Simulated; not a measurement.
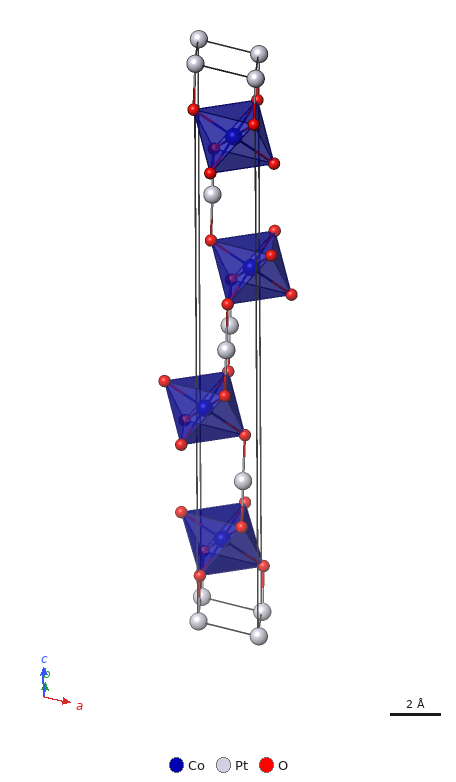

Figure 1. The structure as given in the input (polyhedral view of the cell of the calculation, seen at an oblique angle; polyhedra are completed across the faces of the cell).

Field-gradient calculation, with input and output: CoPtO2 (part 1 of 3)

CoPtO2 (16 atoms in the cell), computed with DFT, PBE, plane-wave PAW, default files, scalar-relativistic, spin-polarised.

The structure derives from a Materials Project entry.

## Log
```
Pt: output.efg is read without spin–orbit coupling, which moves field gradients at and beside such atoms by some per cent and up to a factor of two; PAW files take it under magnetization.noncollinear and magnetization.spin_orbit
Engine: dft, aarch64-unknown-linux-gnu
Pseudopotentials: kind: paw
Pseudopotential: Co, paw, valence charge 17, recommended cutoff 420 eV (normal), Co.paw
Pseudopotential: Pt, paw, valence charge 18, recommended cutoff 420 eV (normal), Pt.paw
Pseudopotential: O, paw, valence charge 6, recommended cutoff 420 eV (normal), O.paw
Functional definition: PBE
  parameter kappa = 0.804
  parameter beta = 0.06672455060314922
  exchange = pbe_x(kappa = kappa, mu = beta*pi^2/3)
  correlation = pbe_c(beta = beta)
Crystal: 16 atoms, lattice volume = 181.492 Å³
Basis set: ecut = 420 eV, 3515 PW (Γ), exchange–correlation on 40×40×360 points (8 copies of the dense FFT grid, shifted against one another)
Bands: 120, of which v1, the nominal top of the filled ones, is band 94 counted from 1 (93 counted from 0)
Symmetry: 1 space group operations
Space group: P1 (ITA 1), of the structure as read, at distance tolerance 5.7e-5 Å
Magnetic group: BNS 1.1 (UNI 1), of the structure as read, at distance tolerance 5.7e-5 Å
k-points: 41 of 81 (time reversal used)
Non-local potential: Co, projectors of the file, l = 0: 3, l = 1: 2, l = 2: 3, l = 3: 1
Non-local potential: Pt, projectors of the file, l = 0: 3, l = 1: 2, l = 2: 2, l = 3: 1
Non-local potential: O, projectors of the file, l = 0: 2, l = 1: 2, l = 2: 1
PAW form: soft (Blöchl's): semilocal exchange-correlation on the pseudo side does not see the compensation charge
PAW one-centre angular grid: Co, 590 points (default); XC on 64 Gauss nodes
PAW one-centre angular grid: Pt, 590 points (default); XC on 64 Gauss nodes
PAW one-centre angular grid: O, 110 points (default); XC on 64 Gauss nodes
Initial density: superposition of atomic densities (chi_scale 0.1, normalization cell, long waves kept (reshape's long-wave potential 0.21 eV rms))
Starting moments: Σ|m| = 12 μB on 4 of 16 sites
Initial wavefunctions: pseudopotential atomic-orbital guess
Functional: x = pbe(κ = 0.804, μ = 0.2195149727645171), c = pbe(β = 0.06672455060314922)
SCF iter   1: F=—  HF=-75124.294689 eV  |F-HF|=—  |Δ(HF+E_count)|=         —  Δρ=2.32e-1 (↑9.05e-2 ↓2.32e-1)  dr2=5.65e1  dr2_m=3.77e1  M=1.967 μB ∫|m|=3.494 μB  β_m=0.30  ethr=3.10e-3  ⟨swp⟩=6.0  Hψ=32444  notcnv=0  defer=130
Mixer restart at iter 1: flushing history
preconditioner: auto → Kerker (q_TF=auto, 2.744 Å⁻¹)  [metal: Δε(μ)=0.001 eV  Ē_g=10.714 eV  σ=0.020 eV  W_gap=0.01  n_scr=76 (ndim 8)  ℏωp=30.7 eV  f_vac=0.000  D(μ)=18.32/eV (n_scr^D=196)]
spin=Collinear: Kerker preconditioning applied to the charge; magnetization (m = ρ↑ − ρ↓) channel mixes plain (no charge-response kernel on spin).
SCF iter   2: F=—  HF=-75129.824126 eV  |F-HF|=—  |Δ(HF+E_count)|=    5.53e0  Δρ=1.54e-1 (↑1.35e-1 ↓1.54e-1)  dr2=7.92e0  dr2_m=3.21e1  M=0.348 μB ∫|m|=1.789 μB  β_m=0.65  ethr=3.10e-3  ⟨swp⟩=3.0  Hψ=19943  notcnv=0  defer=1304
SCF iter   3: F=—  HF=-75129.753409 eV  |F-HF|=—  |Δ(HF+E_count)|=   7.07e-2  Δρ=6.84e-2 (↑3.26e-2 ↓6.84e-2)  dr2=1.81e1  dr2_m=5.95e-1  M=0.629 μB ∫|m|=1.501 μB  β_m=0.64  ethr=3.10e-3  ⟨swp⟩=2.4  Hψ=19607  notcnv=0  defer=1300
SCF iter   4: F=—  HF=-75128.327950 eV  |F-HF|=—  |Δ(HF+E_count)|=    1.43e0  Δρ=1.97e-2 (↑7.65e-3 ↓1.97e-2)  dr2=5.14e-1  dr2_m=1.43e-1  M=0.067 μB ∫|m|=0.299 μB  β_m=0.82  ethr=3.10e-3  ⟨swp⟩=2.9  Hψ=18609  notcnv=0  defer=1300
SCF iter   5: F=—  HF=-75128.464355 eV  |F-HF|=—  |Δ(HF+E_count)|=   1.36e-1  Δρ=8.86e-3 (↑8.86e-3 ↓3.02e-3)  dr2=1.17e-1  dr2_m=2.90e-2  M=0.218 μB ∫|m|=0.407 μB  β_m=0.90  ethr=2.73e-4  ⟨swp⟩=2.1  Hψ=13304  notcnv=0  defer=1296
SCF iter   6: F=—  HF=-75128.471089 eV  |F-HF|=—  |Δ(HF+E_count)|=   6.73e-3  Δρ=5.44e-3 (↑4.74e-3 ↓5.44e-3)  dr2=1.68e-2  dr2_m=3.90e-2  M=0.220 μB ∫|m|=0.366 μB  β_m=0.83  ethr=6.22e-5  ⟨swp⟩=2.0  Hψ=18056  notcnv=0  defer=1296
SCF iter   7: F=—  HF=-75128.469099 eV  |F-HF|=—  |Δ(HF+E_count)|=   1.99e-3  Δρ=2.09e-3 (↑2.09e-3 ↓1.40e-3)  dr2=3.76e-3  dr2_m=4.47e-3  M=0.176 μB ∫|m|=0.287 μB  β_m=0.92  ethr=8.93e-6  ⟨swp⟩=2.2  Hψ=14671  notcnv=0  defer=1296
SCF iter   8: F=—  HF=-75128.469986 eV  |F-HF|=—  |Δ(HF+E_count)|=   8.87e-4  Δρ=1.24e-3 (↑1.16e-3 ↓1.24e-3)  dr2=4.02e-3  dr2_m=1.15e-3  M=0.132 μB ∫|m|=0.217 μB  β_m=0.80  ethr=2.00e-6  ⟨swp⟩=2.0  Hψ=18464  notcnv=0  defer=1292
SCF iter   9: F=—  HF=-75128.469791 eV  |F-HF|=—  |Δ(HF+E_count)|=   1.95e-4  Δρ=7.93e-4 (↑4.52e-4 ↓7.93e-4)  dr2=5.54e-4  dr2_m=5.26e-4  M=0.111 μB ∫|m|=0.181 μB  β_m=0.89  ethr=2.00e-6  ⟨swp⟩=2.0  Hψ=18495  notcnv=0  defer=1292
SCF iter  10: F=—  HF=-75128.469975 eV  |F-HF|=—  |Δ(HF+E_count)|=   1.85e-4  Δρ=5.11e-4 (↑5.11e-4 ↓2.00e-4)  dr2=3.11e-4  dr2_m=1.69e-4  M=0.063 μB ∫|m|=0.102 μB  β_m=0.94  ethr=2.95e-7  ⟨swp⟩=2.0  Hψ=17508  notcnv=0  defer=1292
SCF iter  11: F=—  HF=-75128.470008 eV  |F-HF|=—  |Δ(HF+E_count)|=   3.22e-5  Δρ=3.50e-4 (↑3.50e-4 ↓1.85e-4)  dr2=2.23e-4  dr2_m=7.97e-5  M=0.040 μB ∫|m|=0.065 μB  β_m=0.97  ethr=1.65e-7  ⟨swp⟩=2.2  Hψ=14435  notcnv=0  defer=1288
SCF iter  12: F=—  HF=-75128.470015 eV  |F-HF|=—  |Δ(HF+E_count)|=   7.40e-6  Δρ=2.28e-4 (↑2.28e-4 ↓2.01e-4)  dr2=1.63e-4  dr2_m=4.08e-5  M=0.029 μB ∫|m|=0.047 μB  β_m=0.99  ethr=1.19e-7  ⟨swp⟩=2.0  Hψ=15784  notcnv=0  defer=1288
SCF iter  13: F=—  HF=-75128.470021 eV  |F-HF|=—  |Δ(HF+E_count)|=   6.08e-6  Δρ=7.76e-5 (↑7.76e-5 ↓7.57e-5)  dr2=3.39e-5  dr2_m=3.87e-7  M=0.002 μB ∫|m|=0.003 μB  β_m=0.88  ethr=8.66e-8  ⟨swp⟩=2.0  Hψ=16817  notcnv=0  defer=1288
SCF iter  14: F=—  HF=-75128.471810 eV  |F-HF|=—  |Δ(HF+E_count)|=   1.79e-3  Δρ=7.58e-5 (↑5.23e-5 ↓7.58e-5)  dr2=2.00e-5  dr2_m=1.57e-6  M=0.006 μB ∫|m|=0.010 μB  β_m=0.86  ethr=1.80e-8  ⟨swp⟩=2.0  Hψ=17100  notcnv=0  defer=1284
SCF iter  15: F=—  HF=-75128.471811 eV  |F-HF|=—  |Δ(HF+E_count)|=   7.37e-7  Δρ=4.60e-5 (↑2.59e-5 ↓4.60e-5)  dr2=1.07e-5  dr2_m=3.20e-7  M=0.002 μB ∫|m|=0.004 μB  β_m=0.78  ethr=1.06e-8  ⟨swp⟩=2.0  Hψ=16936  notcnv=0  defer=1284
SCF iter  16: F=—  HF=-75128.471810 eV  |F-HF|=—  |Δ(HF+E_count)|=   7.44e-7  Δρ=1.53e-5 (↑8.37e-6 ↓1.53e-5)  dr2=8.00e-7  dr2_m=6.19e-8  M=0.001 μB ∫|m|=0.002 μB  β_m=0.71  ethr=5.71e-9  ⟨swp⟩=1.7  Hψ=10455  notcnv=0  defer=1284
SCF iter  17: F=—  HF=-75128.471810 eV  |F-HF|=—  |Δ(HF+E_count)|=   4.69e-8  Δρ=1.12e-5 (↑1.12e-5 ↓8.81e-6)  dr2=4.32e-7  dr2_m=7.39e-9  M=0.000 μB ∫|m|=0.001 μB  β_m=0.67  ethr=4.26e-10  ⟨swp⟩=2.0  Hψ=17177  notcnv=0  defer=1284
SCF iter  18: F=—  HF=-75128.471810 eV  |F-HF|=—  |Δ(HF+E_count)|=   3.20e-8  Δρ=6.24e-6 (↑6.24e-6 ↓4.83e-6)  dr2=1.58e-7  dr2_m=3.76e-9  M=0.000 μB ∫|m|=0.000 μB  β_m=0.84  ethr=2.30e-10  ⟨swp⟩=2.0  Hψ=17153  notcnv=0  defer=1284
SCF iter  19: F=—  HF=-75128.471810 eV  |F-HF|=—  |Δ(HF+E_count)|=   2.17e-8  Δρ=2.85e-6 (↑2.54e-6 ↓2.85e-6)  dr2=6.19e-8  dr2_m=1.67e-9  M=0.000 μB ∫|m|=0.000 μB  β_m=0.82  ethr=8.40e-11  ⟨swp⟩=2.0  Hψ=17061  notcnv=0  defer=1284
SCF iter  20: F=-75128.471810 eV  HF=-75128.471810 eV  |F-HF|=3.40e-8  |Δ(HF+E_count)|=   3.41e-9  Δρ=1.79e-6 (↑1.79e-6 ↓1.79e-6)  dr2=3.76e-8  dr2_m=1.63e-10  M=-0.000 μB ∫|m|=0.000 μB  ethr=3.29e-11  ⟨swp⟩=9.3  Hψ=40753  notcnv=0
SCF 1 converged in 20 iterations: F = -75128.471810 eV  dr2 = 3.76e-8
  greatest PAW one-centre occupation: 1.000 electrons in one spin orbital (limit 2), on the Co atom at site 2 (counted from 0), in its partial waves of l = 1
Starting moments: Σ|m| = 16 μB on 8 of 16 sites
```

The run behind this (16 atoms in its input) needed 26 min (wall time) on one thread of Arm Neoverse V2, with a peak memory of 1.4 GiB. The command was `dft run input.yaml --threads 1 --pin off --max-ram 3072MiB --backend cpu --events-out ev --progress --plain --runs-dir out`. The host was shared, and the program was a development build.
